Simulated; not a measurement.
**MgO: optics and band edges**

What do the bands imply for light and for carriers? Levels are solved on a fine mesh after the ground state. Runs: cell and atoms relaxed (PAW); reference run (PAW); unstrained (PAW); all lengths changed by -0.5 % (PAW); all lengths changed by +0.5 % (PAW); z strained by -0.5 %, x and y held (PAW); z strained by +0.5 %, x and y held (PAW); equal xy, yz and zx engineering shears of -0.5 % (PAW); equal xy, yz and zx engineering shears of +0.5 % (PAW); atom 1 moved by (0.010, 0.010, 0.010) Å (PAW); atom 1 moved by (-0.010, -0.010, -0.010) Å (PAW).

The COD entry's cell or inner coordinates are ideal or old and differ from later refinements, so a difference from it is no clean test against experiment.

Method: DFT r²SCAN, frozen-core PAW, scalar-relativistic unless said.

**Experimental background.**

From “Electronic structure of alkaline earth and post-transition metal oxides”, 2009, arxiv:0908.1581, for a bulk crystal of MgO: band gap 7.83 eV.

The runs below are set against these values where they give the same quantity.

## Step 1: The starting structure

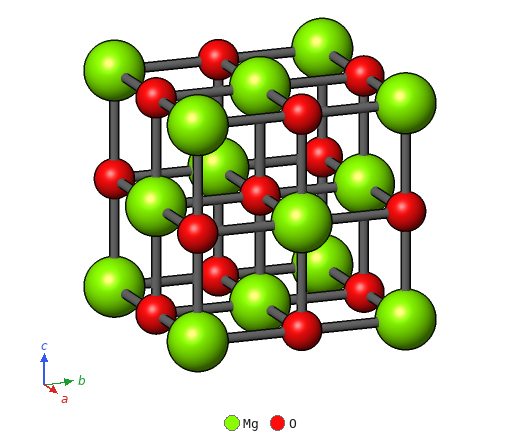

The starting structure, seen slightly off an axis (magnesium green, oxygen red). Atoms on the faces are drawn again on the opposite ones. The cell drawn here is the conventional one.

Structure file:

```
CELL_PARAMETERS angstrom
0.00000 2.10850 2.10850
2.10850 0.00000 2.10850
2.10850 2.10850 0.00000
ATOMIC_POSITIONS crystal
Mg 0.00000 0.00000 0.00000
O 0.50000 0.50000 0.50000
```

Cartesian axes are those of the input's lattice vectors. The structure goes back to a database entry.

## Step 2: Cell and atoms relaxed, PAW

Input file input.yaml:

```yaml
crystal:
  lattice:
    - [0.0, 2.1085, 2.1085]
    - [2.1085, 0.0, 2.1085]
    - [2.1085, 2.1085, 0.0]
  atoms:
    - { symbol: Mg, position: [0.0, 0.0, 0.0] }
    - { symbol: O, position: [0.5, 0.5, 0.5] }
kpoints:
  mp_grid: { grid: [14, 14, 14] }
scf:
  occupations: { method: fermi_dirac, width: 0.1 }
hamiltonian:
  xc: r2scan
  pseudopotentials: { kind: paw }
relax:
  f_tol: 0.002
  max_steps: 80
  cell: {}
output:
  forces: true
  stress: true
```

Launch:

```
> dft run input.yaml --threads 1 --pin off --max-ram 3072MiB --backend cpu --events-out ev --progress --plain --runs-dir out
```

The log of the run:

```text
Engine: dft
Pseudopotentials: kind: paw
Pseudopotential: Mg, paw, valence charge 10, recommended cutoff 500 eV (meta_gga), Mg.paw
Pseudopotential: O, paw, valence charge 6, recommended cutoff 500 eV (meta_gga), O.paw
Functional definition: r2SCAN
  parameter k0 = 0.174
  parameter k1 = 0.065
  parameter a1 = 4.9479
  exchange = r2scan_x(k0 = k0, k1 = k1, a1 = a1)
  correlation = r2scan_c
Crystal: 2 atoms, lattice volume = 18.748 Å³
Basis set: ecut = 500 eV, 531 PW (Γ), exchange–correlation on 96×96×96 points (64 copies of the dense FFT grid, shifted against one another)
Bands: 12, of which v1, the nominal top of the filled ones, is band 8 counted from 1 (7 counted from 0)
Symmetry: 48 space group operations
Space group: Fm-3m (ITA 225), of the structure as read, at distance tolerance 2.7e-5 Å
k-points: 104 of 2744
Non-local potential: Mg, projectors of the file, l = 0: 3, l = 1: 2, l = 2: 1
Non-local potential: O, projectors of the file, l = 0: 2, l = 1: 2, l = 2: 1
PAW form: soft (Blöchl's): semilocal exchange-correlation on the pseudo side does not see the compensation charge
PAW frozen core: Mg, regenerated for the run's functional (the file was generated under x = pbe(κ = 0.804, μ = 0.2195149727645171), c = pbe(β = 0.06672455060314922))
PAW frozen core: O, regenerated for the run's functional (the file was generated under x = pbe(κ = 0.804, μ = 0.2195149727645171), c = pbe(β = 0.06672455060314922))
PAW one-centre angular grid: Mg, 302 points (default); XC on 224 Gauss nodes
PAW one-centre angular grid: O, 302 points (default); XC on 160 Gauss nodes
Initial density: superposition of atomic densities (neutral atoms: chi_scale 0, normalization atom), corrected by the library's trained network
Initial wavefunctions: pseudopotential atomic-orbital guess
Functional: x = r2scan, c = r2scan; τ floored in thin density (d = 2e-4 eV/Å³)
SCF iter   1: F=—  HF=-2498.251264 eV  |F-HF|=—  |Δ(HF+E_count)|=         —  Δρ=9.88e-3  dr2=1.07e-2  dr2_τ=7.02e-2  ethr=1.77e-3  ⟨swp⟩=5.3  Hψ=7275  notcnv=0
preconditioner: auto → none  [insulator: Δε(μ)=5.516 eV  Ē_g=19.961 eV  σ=0.100 eV  W_gap=1.00  n_scr=8 (ndim 8)  ℏωp=24.3 eV  f_vac=0.000  D(μ)=0.00/eV (n_scr^D=0)  ε∞_Penn≈2.5]
SCF iter   2: F=—  HF=-2498.334188 eV  |F-HF|=—  |Δ(HF+E_count)|=   8.29e-2  Δρ=4.75e-3  dr2=1.62e-3  dr2_τ=2.51e-4  ethr=6.72e-5  ⟨swp⟩=2.0  Hψ=3282  notcnv=0
SCF iter   3: F=—  HF=-2498.334244 eV  |F-HF|=—  |Δ(HF+E_count)|=   5.67e-5  Δρ=9.92e-4  dr2=1.08e-4  dr2_τ=1.68e-5  ethr=1.01e-5  ⟨swp⟩=2.0  Hψ=1646  notcnv=0
SCF iter   4: F=—  HF=-2498.334237 eV  |F-HF|=—  |Δ(HF+E_count)|=   7.89e-6  Δρ=3.24e-4  dr2=1.33e-5  dr2_τ=1.89e-6  ethr=6.73e-7  ⟨swp⟩=2.1  Hψ=1535  notcnv=0
SCF iter   5: F=—  HF=-2498.334233 eV  |F-HF|=—  |Δ(HF+E_count)|=   3.97e-6  Δρ=2.90e-5  dr2=7.26e-8  dr2_τ=2.03e-8  ethr=8.28e-8  ⟨swp⟩=2.0  Hψ=1657  notcnv=0
SCF iter   6: F=-2498.334233 eV  HF=-2498.334233 eV  |F-HF|=7.89e-10  |Δ(HF+E_count)|=   1.08e-7  Δρ=8.93e-6  dr2=2.93e-9  dr2_τ=1.11e-9  ethr=4.54e-10  ⟨swp⟩=2.1  Hψ=4434  notcnv=0
SCF 1 converged in 6 iterations: F = -2498.334233 eV  dr2 = 2.93e-9
relax step   1: F+E_penalty+E_count = -2498.33423273 eV  Δ(F+E_penalty+E_count) = +0.000e0 eV  max|allowed force component| = 9.187e-30 eV/Å  Δτ_max = 0.0000 Å  P = -1.464 GPa  Ω = 18.748 Å³  (6 SCF iters, dr2 threshold 1.00e-7 eV, accepted)
Crystal: 2 atoms, lattice volume = 18.675 Å³
Basis set: ecut = 500 eV, 459 PW (Γ), exchange–correlation on 96×96×96 points (64 copies of the dense FFT grid, shifted against one another)
Initial density: handed on by an earlier stage of this run
Initial wavefunctions: those handed on with the density
iter 1 solved again at ethr=1.33e-7 eV; its pass at ethr=3.10e-3 eV (dr2=2.12e-5 eV) is discarded
SCF iter   1: F=—  HF=-2498.334729 eV  |F-HF|=—  |Δ(HF+E_count)|=         —  Δρ=3.61e-4  dr2=1.88e-5  dr2_τ=9.56e-5  ethr=1.33e-7  ⟨swp⟩=2.8  Hψ=8122  notcnv=0
automatic band count: iteration 1 solves 11 bands in place of 12: the levels show a gap, and the empty bands left out lie too high to hold charge; the band table lists the bands solved (type scf.n_extra_bands for more)
preconditioner: auto → none  [insulator: Δε(μ)=5.633 eV  Ē_g=18.494 eV  σ=0.100 eV  W_gap=1.00  n_scr=8 (ndim 8)  ℏωp=24.3 eV  f_vac=0.000  D(μ)=0.00/eV (n_scr^D=0)  ε∞_Penn≈2.7]
SCF iter   2: F=—  HF=-2498.334791 eV  |F-HF|=—  |Δ(HF+E_count)|=   6.23e-5  Δρ=1.20e-4  dr2=1.28e-6  dr2_τ=6.15e-7  ethr=1.18e-7  ⟨swp⟩=3.0  Hψ=1976  notcnv=0
SCF iter   3: F=—  HF=-2498.334792 eV  |F-HF|=—  |Δ(HF+E_count)|=   1.03e-6  Δρ=5.50e-5  dr2=3.45e-7  dr2_τ=4.59e-8  ethr=1.25e-9  ⟨swp⟩=4.0  Hψ=3697  notcnv=0
SCF iter   4: F=-2498.334792 eV  HF=-2498.334792 eV  |F-HF|=2.14e-8  |Δ(HF+E_count)|=   3.26e-7  Δρ=1.68e-5  dr2=3.38e-8  dr2_τ=4.27e-9  ethr=1.25e-9  ⟨swp⟩=4.0  Hψ=3640  notcnv=0
SCF 2 converged in 4 iterations: F = -2498.334792 eV  dr2 = 3.38e-8
relax step   2: F+E_penalty+E_count = -2498.33479222 eV  Δ(F+E_penalty+E_count) = -5.595e-4 eV  max|allowed force component| = 3.928e-30 eV/Å  Δτ_max = 0.0000 Å  P = -0.832 GPa  Ω = 18.675 Å³  energy of the carried Pulay correction = +3.541e-5 eV  (4 SCF iters, dr2 threshold 2.00e-7 eV, accepted)
Crystal: 2 atoms, lattice volume = 18.579 Å³
iter 1 solved again at ethr=2.20e-7 eV; its pass at ethr=3.10e-3 eV (dr2=3.52e-5 eV) is discarded
SCF iter   1: F=—  HF=-2498.334975 eV  |F-HF|=—  |Δ(HF+E_count)|=         —  Δρ=4.61e-4  dr2=3.12e-5  dr2_τ=1.64e-4  ethr=2.20e-7  ⟨swp⟩=2.8  Hψ=8159  notcnv=0
automatic band count: iteration 1 solves 11 bands in place of 12: the levels show a gap, and the empty bands left out lie too high to hold charge; the band table lists the bands solved (type scf.n_extra_bands for more)
preconditioner: auto → none  [insulator: Δε(μ)=5.685 eV  Ē_g=18.553 eV  σ=0.100 eV  W_gap=1.00  n_scr=8 (ndim 8)  ℏωp=24.4 eV  f_vac=0.000  D(μ)=0.00/eV (n_scr^D=0)  ε∞_Penn≈2.7]
SCF iter   2: F=—  HF=-2498.335083 eV  |F-HF|=—  |Δ(HF+E_count)|=   1.07e-4  Δρ=1.59e-4  dr2=2.23e-6  dr2_τ=1.01e-6  ethr=1.95e-7  ⟨swp⟩=3.0  Hψ=1976  notcnv=0
SCF iter   3: F=—  HF=-2498.335084 eV  |F-HF|=—  |Δ(HF+E_count)|=   1.88e-6  Δρ=7.19e-5  dr2=5.89e-7  dr2_τ=7.80e-8  ethr=1.25e-9  ⟨swp⟩=4.3  Hψ=4082  notcnv=0
SCF iter   4: F=-2498.335085 eV  HF=-2498.335085 eV  |F-HF|=3.67e-8  |Δ(HF+E_count)|=   5.43e-7  Δρ=2.20e-5  dr2=5.72e-8  dr2_τ=7.28e-9  ethr=1.25e-9  ⟨swp⟩=4.1  Hψ=3655  notcnv=0
SCF 3 converged in 4 iterations: F = -2498.335085 eV  dr2 = 5.72e-8
relax step   3: F+E_penalty+E_count = -2498.33508495 eV  Δ(F+E_penalty+E_count) = -2.927e-4 eV  max|allowed force component| = 7.318e-30 eV/Å  Δτ_max = 0.0000 Å  P = +0.011 GPa  Ω = 18.579 Å³  energy of the carried Pulay correction = +8.184e-5 eV  (4 SCF iters, dr2 threshold 2.00e-7 eV, accepted)
Initial wavefunctions: pseudopotential atomic-orbital guess (no wavefunctions were taken with the density)
iter 1 solved again at ethr=1.95e-8 eV; its pass at ethr=3.10e-3 eV (dr2=3.12e-6 eV) is discarded
SCF iter   1: F=—  HF=-2498.335002 eV  |F-HF|=—  |Δ(HF+E_count)|=         —  Δρ=3.05e-5  dr2=6.25e-8  dr2_τ=4.36e-8  ethr=1.95e-8  ⟨swp⟩=3.7  Hψ=10591  notcnv=0
preconditioner: auto → none  [insulator: Δε(μ)=5.685 eV  Ē_g=19.960 eV  σ=0.100 eV  W_gap=1.00  n_scr=8 (ndim 8)  ℏωp=24.4 eV  f_vac=0.000  D(μ)=0.00/eV (n_scr^D=0)  ε∞_Penn≈2.5]
SCF iter   2: F=—  HF=-2498.335002 eV  |F-HF|=—  |Δ(HF+E_count)|=   3.37e-7  Δρ=1.35e-5  dr2=7.73e-9  dr2_τ=4.55e-9  ethr=3.91e-10  ⟨swp⟩=2.0  Hψ=1643  notcnv=0
SCF iter   3: F=—  HF=-2498.335002 eV  |F-HF|=—  |Δ(HF+E_count)|=   2.10e-9  Δρ=7.38e-6  dr2=1.40e-9  dr2_τ=1.13e-9  ethr=4.83e-11  ⟨swp⟩=2.0  Hψ=1649  notcnv=0
SCF iter   4: F=—  HF=-2498.335002 eV  |F-HF|=—  |Δ(HF+E_count)|=   1.98e-9  Δρ=1.75e-6  dr2=6.87e-11  dr2_τ=6.23e-11  ethr=8.74e-12  ⟨swp⟩=2.0  Hψ=1652  notcnv=0
SCF iter   5: F=-2498.335002 eV  HF=-2498.335002 eV  |F-HF|=1.82e-12  |Δ(HF+E_count)|=  1.16e-10  Δρ=2.21e-7  dr2=1.53e-12  dr2_τ=1.03e-12  ethr=1.00e-12  ⟨swp⟩=5.0  Hψ=4571  notcnv=0
SCF 4 converged in 5 iterations: F = -2498.335002 eV  dr2 = 1.53e-12
relax step   4: F+E_penalty+E_count = -2498.33500210 eV  Δ(F+E_penalty+E_count) = +8.285e-5 eV  max|allowed force component| = 5.391e-30 eV/Å  Δτ_max = 0.0000 Å  P = +0.014 GPa  Ω = 18.579 Å³  stress off target by 1.39e-2 GPa  SCF on the basis re-selected at this cell (its energy is not comparable with the rows above)  (5 SCF iters)
basis re-selected at this cell: Δ(F+E_penalty+E_count) = +8.285e-5 eV, ΔP = +0.003 GPa vs the last step (what re-selecting the basis moved, of the pressure what is left beyond the Pulay correction that the steps carried, after the strain that the cell walked since its last selection, with what the two solves' SCF thresholds leave and, on support functions, any second-order correction that the steps lacked; it is no measure of the basis error at this ecutwfc). This SCF's stress stands 1.39e-2 GPa from its target on what of the cell is left free (relax.cell.stress_tol is 5.00e-2 GPa) and its largest allowed force component is 5.39e-30 eV/Å (relax.f_tol is 2.00e-3 eV/Å): within both
SCF converged after 5 iterations
Free energy (F): -2498.335002 eV
Harris-Foulkes:  -2498.335002 eV  (|F-HF|=1.82e-12)
Internal energy: -2498.335002 eV  (E = F + TS)
E sigma→0 (E₀):  -2498.335002 eV
Fermi energy:    10.818277 eV
--- Per-component energies (eV) ---
  E_band       = -311.230231
  E_kinetic    = 256.748479
  E_local      = -1601.531783  (includes V_loc(G=0)·N_el)
  E_nonlocal   = 142.538166
  E_hartree    = 554.981728
  E_xc         = -103.294029
  E_vxc        = -149.071013  (∫ρ·V_xc dr)
  E_paw        = -455.983855  (= ΣΔE_a)
  E_vpaw       = -79.515565  (= ΣTr[D̂ρ^β])
  E_aug_tail   = 0.001032  (compensation charges beyond the density's cutoff)
  E_vtau       = 9.637002  (kinetic-family band-sum trace: ∫τ·v_τ [+ j·A + Jᵃ·Aᵃ] dr)
  E_ewald      = -1291.736590
  E_core_change = -0.058149  (= ΣΔE_core)
  E_smearing   = -0.000000  (= −TS)
  E_closure    = 0.000000  (closes the sum)
  Σ components = -2498.335002   (vs F -2498.335002, Δ=0.00e0)
--- Forces (eV/Å), atoms counted from 1 ---
  atom   1  Mg    -0.00000000     0.00000000     0.00000000
  atom   2  O      0.00000000    -0.00000000     0.00000000
  max |Σ_I F_I| component: 1.03e-29 eV/Å
--- Stress (GPa, compression-positive) ---
        0.013923      -0.000000      -0.000000
       -0.000000       0.013923      -0.000000
       -0.000000      -0.000000       0.013923
  P = ⅓ Tr σ = 0.0139 GPa (0.139 kbar)
--- Relaxed structure (3 steps of the walk, 3 accepted, 1 SCFs on fresh bases) ---
  F+E_penalty+E_count = -2498.33500210 eV   max|allowed force component| = 5.391e-30 eV/Å   (the final SCF, on the basis selected at the relaxed cell)
  cell:  # Å, volume = 18.5794 Å³
    - [-4.171835851933263e-34, 2.1021671475409307, 2.1021671475409307]
    - [2.1021671475409307, -1.869464133553587e-33, 2.1021671475409307]
    - [2.1021671475409307, 2.1021671475409307, -5.096367222745765e-34]
  atoms:
    - { symbol: Mg, position: [-9.514712001014286e-37, 3.5680170004547218e-37, 1.308272900143656e-36] }
    - { symbol: O, position: [0.5, 0.5, 0.5] }
```

Run time: 7.3 s. Hardware: 1 thread of Intel Xeon 6975P-C (Granite Rapids), shared host; peak memory 0.5 GiB.

The steps of the relaxation:

| step | energy from step 1 (eV/cell) | largest force component (eV/Å) | pressure (GPa) | volume (Å³) |
| --- | --- | --- | --- | --- |
| 1 | 0.0000 | 0.0000 | -1.46 | 18.75 |
| 2 | -0.0006 | 0.0000 | -0.83 | 18.67 |
| 3 | -0.0009 | 0.0000 | 0.01 | 18.58 |
| 4 | -0.0008 | 0.0000 | 0.01 | 18.58 |

Step 1 is the start. Step 4 repeats the geometry before on a plane-wave basis chosen anew for that cell, so the energy can jump there without any move; the table keeps such jumps.

| input's cell | before | after | change |
| --- | --- | --- | --- |
| a (Å) | 2.982 | 2.973 | -0.3 % |
| b (Å) | 2.982 | 2.973 | -0.3 % |
| c (Å) | 2.982 | 2.973 | -0.3 % |
| volume (Å³/atom) | 9.37 | 9.29 | -0.9 % |

[end of part 1 of 3]
